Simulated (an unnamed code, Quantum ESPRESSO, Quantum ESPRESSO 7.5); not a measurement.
## V(100), 5 layers: capacitance across a vacuum gap

Wanted: the capacitance of V(100), 5 layers by the effective screening medium.

Method: plane-wave DFT, PBE, GBRV ultrasoft pseudopotentials (geometry by the unnamed code with PAW datasets; geometry under PBE), in Quantum ESPRESSO 7.5.

**Measured values to reproduce.**

“Anisotropic work function of elemental crystals” (2019, arxiv:1902.07811) quotes from earlier work for V (polycrystalline sample, no single face): work function, loosely compared (polycrystalline sample, no single face) 4.3 eV.

### 1. The starting structure

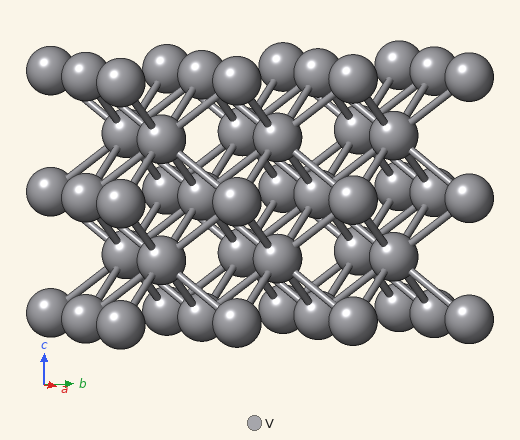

Start, viewed from the side, with the c axis up; vanadium grey. 2×3×1 cells are drawn. Some periodic images of atoms are drawn too.

The cell holds 5 atoms: 5 V. Its edges and angles: a = 3.020 Å, b = 3.020 Å, c = 21.040 Å, α = 90.0°, β = 90.0°, γ = 90.0°. It derives from V. Vacuum lies along c.

This run has no spin polarisation, although V can carry a moment. A spin-polarised state was not tried and may lie lower.

### 2. Relaxation with the unnamed code

The geometry comes first, from a plane-wave PAW code, so that the later runs on this slab share one structure.

File input.yaml:

```yaml
crystal:
  lattice:
    - [3.02, 0.0, 0.0]
    - [0.0, 3.02, 0.0]
    - [0.0, 0.0, 21.04]
  atoms:
    - { symbol: V, position: [0.0, 0.0, 0.3564638783] }
    - { symbol: V, position: [0.5, 0.5, 0.4282319392] }
    - { symbol: V, position: [0.0, 0.0, 0.5] }
    - { symbol: V, position: [0.5, 0.5, 0.5717680608] }
    - { symbol: V, position: [0.0, 0.0, 0.6435361217] }
kpoints:
  mp_grid: { grid: [8, 8, 1] }
hamiltonian:
  xc: pbe
scf:
  occupations: { method: fermi_dirac, width: 0.1 }
  convergence: { dr2_threshold: 1.0e-08 }
efield:
  axis: 3
  dipole_correction: true
  ramp_position: 0.97
  ramp_width: 0.04
relax:
  f_tol: 0.01
  constraints: [{ sites: [0, 1, 2] }]
output:
  write_potential: true
  write_density: true
  volumetric_format: npy
```

Launch:

```bash
> dft run input.yaml --threads 4 --pin off --max-ram 8192MiB --backend cpu --events-out ev --progress --plain --runs-dir out
```

Numbers of over 12 decimals in the logs are rounded to 6 here.

What it wrote:

```text
Engine: dft, aarch64-unknown-linux-gnu
Pseudopotentials: kind: paw
Pseudopotential: V, paw, valence charge 13, recommended cutoff 420 eV (normal), V.paw
Functional definition: PBE
  parameter kappa = 0.804
  parameter beta = 0.066725
  exchange = pbe_x(kappa = kappa, mu = beta*pi^2/3)
  correlation = pbe_c(beta = beta)
Crystal: 5 atoms, lattice volume = 191.893 Å³
Basis set: ecut = 420 eV, 3703 PW (Γ), exchange–correlation on 48×48×288 points (8 copies of the dense FFT grid, shifted against one another)
Bands: 39, of which v1, the nominal top of the filled ones, is band 33 counted from 1 (32 counted from 0)
Symmetry: 8 space group operations
k-points: 15 of 64
Non-local potential: V, projectors of the file, l = 0: 3, l = 1: 2, l = 2: 3, l = 3: 1
PAW form: soft (Blöchl's): semilocal exchange-correlation on the pseudo side does not see the compensation charge
PAW one-centre angular grid: V, 590 points (default); XC on 64 Gauss nodes
Initial density: superposition of atomic densities (neutral atoms: chi_scale 0, normalization atom), corrected by the library's trained network
Initial wavefunctions: pseudopotential atomic-orbital guess
Functional: x = pbe(κ = 0.804, μ = 0.219515), c = pbe(β = 0.066725)
SCF iter   1: F=—  HF=-14559.124552 eV  |F-HF|=—  |Δ(HF+E_count)|=         —  Δρ=7.37e-3  dr2=1.04e-1  ethr=1.77e-3  p=-0.002 e·Å  D=-1.69e-3 V/Å  ΔV_dip=0.04 eV  dr2_dipole=4.86e-3  V_vac-E_F(+/−)=3.87/3.83 eV  ⟨swp⟩=7.7  Hψ=2334  notcnv=0
efield: sawtooth ramp at fractional position 0.9700 (set: `efield.ramp_position`, or a place that a band, a saddle search or an elastic batch's reference lends), width 0.0400; the density the first Hamiltonian is built on has a dipole p = -0.002 e·Å; the dipole correction subtracts the counter field D = -1.69e-3 V/Å, which shifts the + side's vacuum level by +0.04 eV against the − side's; the planar-averaged density in the ramp window peaks in size at 4.9e-5 e/Å³
preconditioner: auto → LDOS  [metal: Δε(μ)=0.013 eV  Ē_g=2.391 eV  σ=0.100 eV  W_gap=0.03  n_scr=42 (ndim 8)  ℏωp=13.4 eV  f_vac=0.549  D(μ)=8.37/eV (n_scr^D=70)  β→1.0]
SCF iter   2: F=—  HF=-14559.123902 eV  |F-HF|=—  |Δ(HF+E_count)|=   6.50e-4  Δρ=5.24e-3  dr2=4.25e-2  ethr=1.60e-4  p=-0.000 e·Å  D=-2.15e-4 V/Å  ΔV_dip=0.00 eV  dr2_dipole=1.95e-4  V_vac-E_F(+/−)=3.77/3.77 eV  ⟨swp⟩=3.2  Hψ=1465  notcnv=0
SCF iter   3: F=—  HF=-14559.117840 eV  |F-HF|=—  |Δ(HF+E_count)|=   6.06e-3  Δρ=1.43e-3  dr2=8.02e-3  ethr=6.53e-5  p=-0.000 e·Å  D=-2.92e-4 V/Å  ΔV_dip=0.01 eV  dr2_dipole=1.23e-4  V_vac-E_F(+/−)=3.79/3.78 eV  ⟨swp⟩=2.0  Hψ=850  notcnv=0
SCF iter   4: F=—  HF=-14559.117847 eV  |F-HF|=—  |Δ(HF+E_count)|=   6.90e-6  Δρ=3.97e-4  dr2=4.21e-4  ethr=1.23e-5  p=-0.000 e·Å  D=-1.05e-4 V/Å  ΔV_dip=0.00 eV  dr2_dipole=3.75e-6  V_vac-E_F(+/−)=3.81/3.80 eV  ⟨swp⟩=1.7  Hψ=651  notcnv=0
SCF iter   5: F=—  HF=-14559.117850 eV  |F-HF|=—  |Δ(HF+E_count)|=   2.21e-6  Δρ=1.29e-4  dr2=9.17e-5  ethr=6.47e-7  p=-0.000 e·Å  D=-3.29e-5 V/Å  ΔV_dip=0.00 eV  dr2_dipole=3.87e-7  V_vac-E_F(+/−)=3.82/3.82 eV  ⟨swp⟩=2.3  Hψ=822  notcnv=0
SCF iter   6: F=—  HF=-14559.117861 eV  |F-HF|=—  |Δ(HF+E_count)|=   1.11e-5  Δρ=1.36e-4  dr2=4.03e-5  ethr=1.41e-7  p=-0.000 e·Å  D=-1.31e-5 V/Å  ΔV_dip=0.00 eV  dr2_dipole=5.09e-8  V_vac-E_F(+/−)=3.83/3.83 eV  ⟨swp⟩=2.2  Hψ=815  notcnv=0
SCF iter   7: F=—  HF=-14559.117873 eV  |F-HF|=—  |Δ(HF+E_count)|=   1.28e-5  Δρ=2.85e-5  dr2=4.84e-6  ethr=6.20e-8  p=-0.000 e·Å  D=-2.16e-6 V/Å  ΔV_dip=0.00 eV  dr2_dipole=8.26e-9  V_vac-E_F(+/−)=3.84/3.84 eV  ⟨swp⟩=2.1  Hψ=774  notcnv=0
SCF iter   8: F=—  HF=-14559.117975 eV  |F-HF|=—  |Δ(HF+E_count)|=   1.02e-4  Δρ=1.58e-5  dr2=1.07e-6  ethr=7.45e-9  p=0.000 e·Å  D=1.56e-6 V/Å  ΔV_dip=-0.00 eV  dr2_dipole=2.83e-9  V_vac-E_F(+/−)=3.84/3.84 eV  ⟨swp⟩=2.0  Hψ=747  notcnv=0
SCF iter   9: F=—  HF=-14559.117975 eV  |F-HF|=—  |Δ(HF+E_count)|=   2.18e-7  Δρ=3.43e-6  dr2=7.36e-8  ethr=1.64e-9  p=0.000 e·Å  D=3.15e-6 V/Å  ΔV_dip=-0.00 eV  dr2_dipole=4.31e-11  V_vac-E_F(+/−)=3.84/3.84 eV  ⟨swp⟩=2.0  Hψ=784  notcnv=0
SCF iter  10: F=-14559.117975 eV  HF=-14559.117975 eV  |F-HF|=5.44e-9  |Δ(HF+E_count)|=   1.82e-8  Δρ=1.95e-6  dr2=8.42e-9  ethr=1.54e-11  p=0.000 e·Å  D=3.14e-6 V/Å  ΔV_dip=-0.00 eV  dr2_dipole=2.17e-12  V_vac-E_F(+/−)=3.84/3.84 eV  ⟨swp⟩=8.5  Hψ=4100  notcnv=0
SCF 1 converged in 10 iterations: F = -14559.117975 eV  dr2 = 8.42e-9
  greatest PAW one-centre occupation: 1.000 electrons in one spin orbital (limit 2), on the V atom at site 3 (counted from 0), in its partial waves of l = 0
relax step   1: F+E_penalty+E_count = -14559.11797534 eV  Δ(F+E_penalty+E_count) = +0.000e0 eV  max|allowed force component| = 1.191e0 eV/Å  Δτ_max = 0.0000 Å  (10 SCF iters, accepted)
Initial density: handed on by an earlier stage of this run
Initial wavefunctions: those handed on with the density
SCF iter   1: F=—  HF=-14559.435931 eV  |F-HF|=—  |Δ(HF+E_count)|=         —  Δρ=2.53e-2  dr2=3.48e0  ethr=3.10e-3  p=0.000 e·Å  D=4.57e-6 V/Å  ΔV_dip=-0.00 eV  dr2_dipole=8.45e-3  V_vac-E_F(+/−)=3.91/3.91 eV  ⟨swp⟩=4.3  Hψ=1441  notcnv=0
efield: sawtooth ramp at fractional position 0.9700 (set: `efield.ramp_position`, or a place that a band, a saddle search or an elastic batch's reference lends), width 0.0400; the density the first Hamiltonian is built on has a dipole p = 0.000 e·Å; the dipole correction subtracts the counter field D = 4.57e-6 V/Å, which shifts the + side's vacuum level by -0.00 eV against the − side's; the planar-averaged density in the ramp window peaks in size at 5.9e-6 e/Å³
preconditioner: auto → LDOS  [metal: Δε(μ)=0.083 eV  Ē_g=2.542 eV  σ=0.100 eV  W_gap=0.20  n_scr=42 (ndim 8)  ℏωp=13.4 eV  f_vac=0.556  D(μ)=6.60/eV (n_scr^D=52)  β→1.0]
SCF iter   2: F=—  HF=-14559.387554 eV  |F-HF|=—  |Δ(HF+E_count)|=   4.84e-2  Δρ=2.47e-2  dr2=3.10e0  ethr=3.10e-3  p=0.026 e·Å  D=2.49e-2 V/Å  ΔV_dip=-0.52 eV  dr2_dipole=4.77e-1  V_vac-E_F(+/−)=3.34/3.86 eV  ⟨swp⟩=2.6  Hψ=951  notcnv=0
SCF iter   3: F=—  HF=-14559.264066 eV  |F-HF|=—  |Δ(HF+E_count)|=   1.23e-1  Δρ=1.62e-3  dr2=3.11e-2  ethr=3.10e-3  p=0.010 e·Å  D=9.01e-3 V/Å  ΔV_dip=-0.19 eV  dr2_dipole=1.19e-2  V_vac-E_F(+/−)=3.67/3.86 eV  ⟨swp⟩=2.0  Hψ=795  notcnv=0
SCF iter   4: F=—  HF=-14559.264579 eV  |F-HF|=—  |Δ(HF+E_count)|=   5.13e-4  Δρ=1.98e-3  dr2=1.75e-2  ethr=4.78e-5  p=0.008 e·Å  D=7.43e-3 V/Å  ΔV_dip=-0.16 eV  dr2_dipole=5.52e-3  V_vac-E_F(+/−)=3.70/3.85 eV  ⟨swp⟩=3.2  Hψ=1177  notcnv=0
[...]
SCF iter   4: F=—  HF=-14559.272542 eV  |F-HF|=—  |Δ(HF+E_count)|=   8.82e-4  Δρ=3.42e-4  dr2=5.26e-4  ethr=2.69e-5  p=0.007 e·Å  D=6.19e-3 V/Å  ΔV_dip=-0.13 eV  dr2_dipole=8.13e-5  V_vac-E_F(+/−)=3.72/3.85 eV  ⟨swp⟩=2.1  Hψ=715  notcnv=0
SCF iter   5: F=—  HF=-14559.272464 eV  |F-HF|=—  |Δ(HF+E_count)|=   7.74e-5  Δρ=1.18e-4  dr2=6.46e-5  ethr=8.10e-7  p=0.007 e·Å  D=6.35e-3 V/Å  ΔV_dip=-0.13 eV  dr2_dipole=5.66e-6  V_vac-E_F(+/−)=3.71/3.84 eV  ⟨swp⟩=2.5  Hψ=843  notcnv=0
SCF iter   6: F=—  HF=-14559.272514 eV  |F-HF|=—  |Δ(HF+E_count)|=   5.01e-5  Δρ=2.51e-5  dr2=1.83e-6  ethr=9.93e-8  p=0.007 e·Å  D=6.43e-3 V/Å  ΔV_dip=-0.14 eV  dr2_dipole=3.23e-9  V_vac-E_F(+/−)=3.71/3.84 eV  ⟨swp⟩=2.0  Hψ=710  notcnv=0
SCF iter   7: F=—  HF=-14559.272634 eV  |F-HF|=—  |Δ(HF+E_count)|=   1.20e-4  Δρ=9.64e-6  dr2=2.70e-7  ethr=2.81e-9  p=0.007 e·Å  D=6.48e-3 V/Å  ΔV_dip=-0.14 eV  dr2_dipole=8.30e-11  V_vac-E_F(+/−)=3.71/3.84 eV  ⟨swp⟩=2.9  Hψ=1025  notcnv=0
SCF iter   8: F=—  HF=-14559.272635 eV  |F-HF|=—  |Δ(HF+E_count)|=   2.09e-7  Δρ=2.42e-6  dr2=1.54e-8  ethr=4.16e-10  p=0.007 e·Å  D=6.51e-3 V/Å  ΔV_dip=-0.14 eV  dr2_dipole=3.09e-9  V_vac-E_F(+/−)=3.71/3.84 eV  ⟨swp⟩=2.2  Hψ=822  notcnv=0
SCF iter   9: F=-14559.272635 eV  HF=-14559.272635 eV  |F-HF|=4.51e-10  |Δ(HF+E_count)|=   6.20e-8  Δρ=1.27e-6  dr2=5.92e-9  ethr=1.54e-11  p=0.007 e·Å  D=6.52e-3 V/Å  ΔV_dip=-0.14 eV  dr2_dipole=6.80e-10  V_vac-E_F(+/−)=3.71/3.84 eV  ⟨swp⟩=10.4  Hψ=3951  notcnv=0
SCF 3 converged in 9 iterations: F = -14559.272635 eV  dr2 = 5.92e-9
relax step   3: F+E_penalty+E_count = -14559.27263458 eV  Δ(F+E_penalty+E_count) = -9.190e-3 eV  max|allowed force component| = 6.485e-2 eV/Å  Δτ_max = 0.0437 Å  (9 SCF iters, accepted)
SCF iter   1: F=—  HF=-14559.273145 eV  |F-HF|=—  |Δ(HF+E_count)|=         —  Δρ=1.34e-3  dr2=1.89e-2  ethr=1.05e-4  p=0.007 e·Å  D=6.52e-3 V/Å  ΔV_dip=-0.14 eV  dr2_dipole=4.47e-3  V_vac-E_F(+/−)=3.70/3.84 eV  ⟨swp⟩=1.5  Hψ=847  notcnv=0
efield: sawtooth ramp at fractional position 0.9700 (set: `efield.ramp_position`, or a place that a band, a saddle search or an elastic batch's reference lends), width 0.0400; the density the first Hamiltonian is built on has a dipole p = 0.007 e·Å; the dipole correction subtracts the counter field D = 6.52e-3 V/Å, which shifts the + side's vacuum level by -0.14 eV against the − side's; the planar-averaged density in the ramp window peaks in size at 5.7e-6 e/Å³
preconditioner: auto → LDOS  [metal: Δε(μ)=0.048 eV  Ē_g=2.490 eV  σ=0.100 eV  W_gap=0.12  n_scr=42 (ndim 8)  ℏωp=13.4 eV  f_vac=0.553  D(μ)=7.05/eV (n_scr^D=60)  β→1.0]
SCF iter   2: F=—  HF=-14559.272866 eV  |F-HF|=—  |Δ(HF+E_count)|=   2.79e-4  Δρ=9.44e-4  dr2=4.64e-3  ethr=2.90e-5  p=0.007 e·Å  D=6.60e-3 V/Å  ΔV_dip=-0.14 eV  dr2_dipole=4.71e-5  V_vac-E_F(+/−)=3.70/3.84 eV  ⟨swp⟩=1.0  Hψ=705  notcnv=0
SCF iter   3: F=—  HF=-14559.272764 eV  |F-HF|=—  |Δ(HF+E_count)|=   1.03e-4  Δρ=2.77e-4  dr2=3.52e-4  ethr=7.13e-6  p=0.007 e·Å  D=6.54e-3 V/Å  ΔV_dip=-0.14 eV  dr2_dipole=4.31e-5  V_vac-E_F(+/−)=3.71/3.84 eV  ⟨swp⟩=2.0  Hψ=681  notcnv=0
SCF iter   4: F=—  HF=-14559.272741 eV  |F-HF|=—  |Δ(HF+E_count)|=   2.24e-5  Δρ=6.23e-5  dr2=1.31e-5  ethr=5.42e-7  p=0.007 e·Å  D=6.51e-3 V/Å  ΔV_dip=-0.14 eV  dr2_dipole=6.15e-7  V_vac-E_F(+/−)=3.71/3.84 eV  ⟨swp⟩=2.0  Hψ=706  notcnv=0
SCF iter   5: F=—  HF=-14559.272768 eV  |F-HF|=—  |Δ(HF+E_count)|=   2.69e-5  Δρ=1.18e-5  dr2=5.72e-7  ethr=2.02e-8  p=0.007 e·Å  D=6.48e-3 V/Å  ΔV_dip=-0.14 eV  dr2_dipole=4.26e-10  V_vac-E_F(+/−)=3.71/3.84 eV  ⟨swp⟩=2.5  Hψ=862  notcnv=0
SCF iter   6: F=—  HF=-14559.272870 eV  |F-HF|=—  |Δ(HF+E_count)|=   1.01e-4  Δρ=4.01e-6  dr2=8.59e-8  ethr=8.81e-10  p=0.007 e·Å  D=6.45e-3 V/Å  ΔV_dip=-0.14 eV  dr2_dipole=6.57e-10  V_vac-E_F(+/−)=3.71/3.84 eV  ⟨swp⟩=2.7  Hψ=824  notcnv=0
SCF iter   7: F=—  HF=-14559.272870 eV  |F-HF|=—  |Δ(HF+E_count)|=   1.25e-7  Δρ=1.77e-6  dr2=2.26e-8  ethr=1.32e-10  p=0.007 e·Å  D=6.42e-3 V/Å  ΔV_dip=-0.14 eV  dr2_dipole=8.95e-9  V_vac-E_F(+/−)=3.71/3.84 eV  ⟨swp⟩=2.2  Hψ=805  notcnv=0
SCF iter   8: F=-14559.272870 eV  HF=-14559.272870 eV  |F-HF|=2.62e-9  |Δ(HF+E_count)|=   4.61e-9  Δρ=6.56e-7  dr2=1.09e-9  ethr=1.54e-11  p=0.007 e·Å  D=6.40e-3 V/Å  ΔV_dip=-0.13 eV  dr2_dipole=1.02e-12  V_vac-E_F(+/−)=3.71/3.84 eV  ⟨swp⟩=9.9  Hψ=3861  notcnv=0
SCF 4 converged in 8 iterations: F = -14559.272870 eV  dr2 = 1.09e-9
relax step   4: F+E_penalty+E_count = -14559.27286974 eV  Δ(F+E_penalty+E_count) = -2.352e-4 eV  max|allowed force component| = 4.176e-3 eV/Å  Δτ_max = 0.0054 Å  (8 SCF iters, accepted)
NSCF: frozen V_eff on 15 k-points
the band table was solved once a step of the walk had ended and its energy, with any forces and stress, was formed, with the checks that follow a solve (2554 applications of the Hamiltonian). They found nothing against the state; the energy, forces and stress were not computed again (output.eigenvalues in the input reference)
WARN: The output density's exchange-correlation potential varies sharply where the density is thin. Do not read a vacuum level from v_tot or v_xc, or from such a field of the output density. On a cell that repeats whose density bears no net charge and no dipole along the vacuum's axis use v_es (v_loc + v_h of the components); under efield.dipole_correction with no amplitude use v_es + v_field, which holds any externa [...]
SCF converged after 8 iterations
Free energy (F): -14559.272870 eV
Harris-Foulkes:  -14559.272870 eV  (|F-HF|=2.62e-9)
Internal energy: -14559.035760 eV  (E = F + TS)
E sigma→0 (E₀):  -14559.154315 eV
Entropy (-TS):   -0.237110 eV (-47.422 meV/atom)
Fermi energy:    3.589571 eV
Dipole field:    D = 0.006402 V/Å  (p = 0.006789 e·Å, saw-weighted, corrected)
Work function:   Φ+ = 3.7093 eV   Φ− = 3.8440 eV
Levels:          The Fermi level and band energies are counted from a zero that moves with the ramp; work functions are not
--- Per-component energies (eV) ---
  E_band       = -1577.199333
  E_kinetic    = 1672.923475
  E_local      = -67607.039969  (includes V_loc(G=0)·N_el)
  E_nonlocal   = -223.898231
  E_hartree    = 33195.537305
  E_xc         = -647.183156
  E_vxc        = -819.966326  (∫ρ·V_xc dr)
  E_paw        = -5564.597978  (= ΣΔE_a)
  E_vpaw       = -990.229253  (= ΣTr[D̂ρ^β])
  E_aug_tail   = 0.001342  (compensation charges beyond the density's cutoff)
  E_efield     = 0.000022  (sawtooth field / dipole correction)
  E_vefield    = -0.068184  (∫n·V_field dr)
  E_ewald      = 24615.221431
  E_smearing   = -0.237110  (= −TS)
  E_closure    = -0.000000  (closes the sum)
  Σ components = -14559.272870   (vs F -14559.272870, Δ=0.00e0)
--- Forces (eV/Å), atoms counted from 1 ---
  atom   1  V      0.00000000     0.00000000     1.27778983
  atom   2  V     -0.00000000     0.00000000    -0.99107601
  atom   3  V     -0.00000000     0.00000000    -0.29242522
  atom   4  V      0.00000000    -0.00000000     0.00417606
  atom   5  V      0.00000000     0.00000000     0.00151660
  max |Σ_I F_I| component: 1.87e-5 eV/Å
--- Band table (eV; the first three rows and the last of 15) ---
  k-point 0: bands = [... 29 lower, 3.6751, 3.7623, 3.8070, 3.8070, 3.9895, 3.9895, 4.2152, 4.2152, ... 2 higher]
  k-point 1: bands = [... 29 lower, 3.3813, 3.5744, 3.5792, 3.8345, 3.9017, 4.0065, 4.1135, 4.3598, ... 2 higher]
  k-point 2: bands = [... 29 lower, 3.0938, 3.1151, 3.4486, 3.5426, 3.7711, 3.9486, 4.6010, 4.6227, ... 2 higher]
  k-point 14: bands = [... 29 lower, 2.6107, 2.6107, 3.3684, 3.3684, 5.1090, 5.1409, 5.2928, 5.2928, ... 2 higher]
--- Relaxed structure (4 steps of the walk, 4 accepted, 0 SCFs on fresh bases) ---
  F+E_penalty+E_count = -14559.27286974 eV   max|allowed force component| = 4.176e-3 eV/Å
  atoms:
    - { symbol: V, position: [0.0, 0.0, 0.3564638783] }
    - { symbol: V, position: [0.500000, 0.500000, 0.428232] }
    - { symbol: V, position: [0.0, 0.0, 0.5] }
    - { symbol: V, position: [0.500000, 0.500000, 0.571805] }
    - { symbol: V, position: [-1.4986072101127348e-17, 0, 0.632465] }
```

Elapsed: 9.2 s, on 4 threads of Arm Neoverse V2, shared host; peak memory 0.5 GiB.

The steps of the relaxation:

```csv
step,energy less that of the first step (eV),largest force component (eV/Å)
1,0.0000,1.1911
2,-0.1455,0.3356
3,-0.1547,0.0648
4,-0.1549,0.0042
```

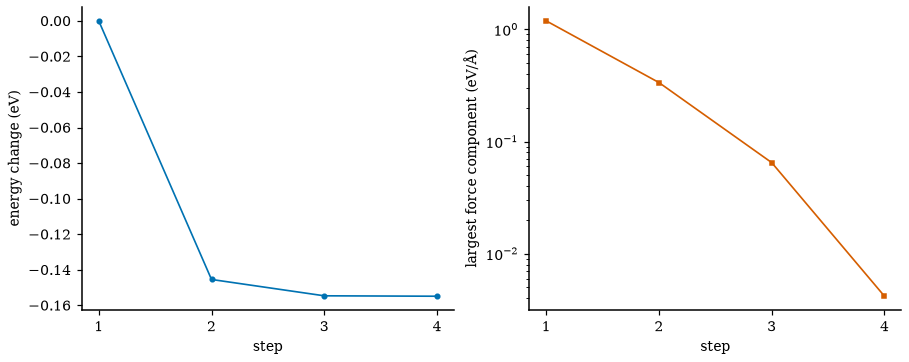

Energy and largest force along the relaxation.

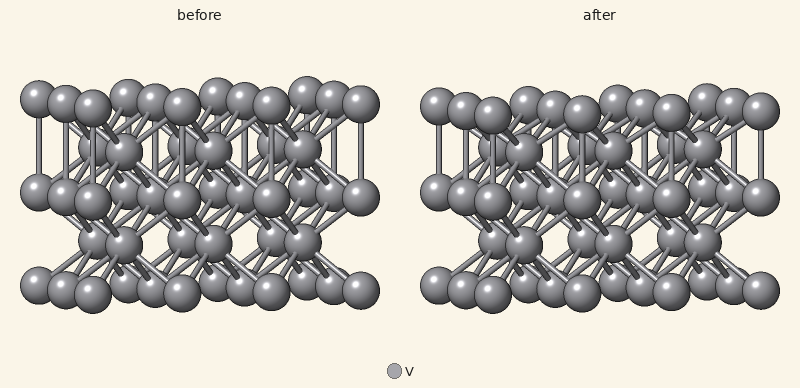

The structure before and after the relaxation, drawn at the same scale.

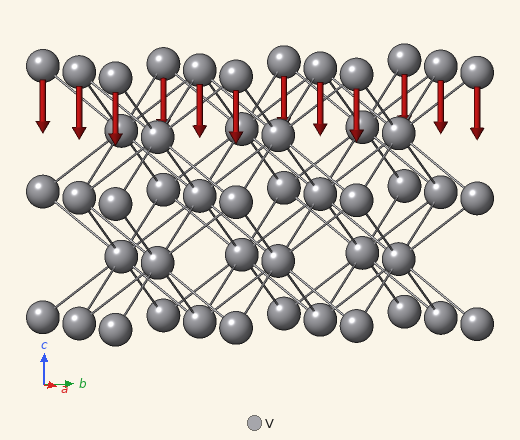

Displacements in the relaxation, exaggerated; the longest in the cell stands for 0.23 Å. 2×3×1 cells are drawn. Some periodic images of atoms are drawn too.

The atoms that moved most (Å):

```csv
atom,dx,dy,dz,length
V5,0.000,0.000,-0.233,0.233
```

Final coordinates:

```xyz
5
Lattice="3.0200 0.0000 0.0000 0.0000 3.0200 0.0000 0.0000 0.0000 21.0400" Properties=species:S:1:pos:R:3
V     0.0000    0.0000    7.5000
V     1.5100    1.5100    9.0100
V     0.0000    0.0000   10.5200
V     1.5100    1.5100   12.0308
V     0.0000    0.0000   13.3071
```

The relaxation lowers the energy by 31 meV an atom. Held were the atoms numbered 1, 2 and 3; the forces quoted are those on the free ones.

Numbers from this step:

| Item | Value |
| --- | --- |
| free energy | -14559.2729 eV |
| energy at zero smearing | -14559.1543 eV |
| smearing term TS | 0.2371 eV |
| Fermi energy | 3.590 eV |
| symmetry operations | 8 |
| work function of the upper face | 3.709 eV |
| work function of the lower face | 3.844 eV |
| dipole along the normal | 0.006789 e·Å |

(Continued in part 2 of 6.)

[Logs are printed without paths, hosts, clocks, repeated set-up lines and the standing remarks that a program may print on its own settings, such as how far it seeks lower states.]

[Hosts, paths, dates, database ids (printed as entryN), source tags and the programs' standing remarks are cut or masked in the printed files.]

[Maps of the electrostatic potential energy from the unnamed code leave out the sawtooth potential of an applied field or a dipole correction, so their vacuum need not be flat; planar profiles and work functions include it.]
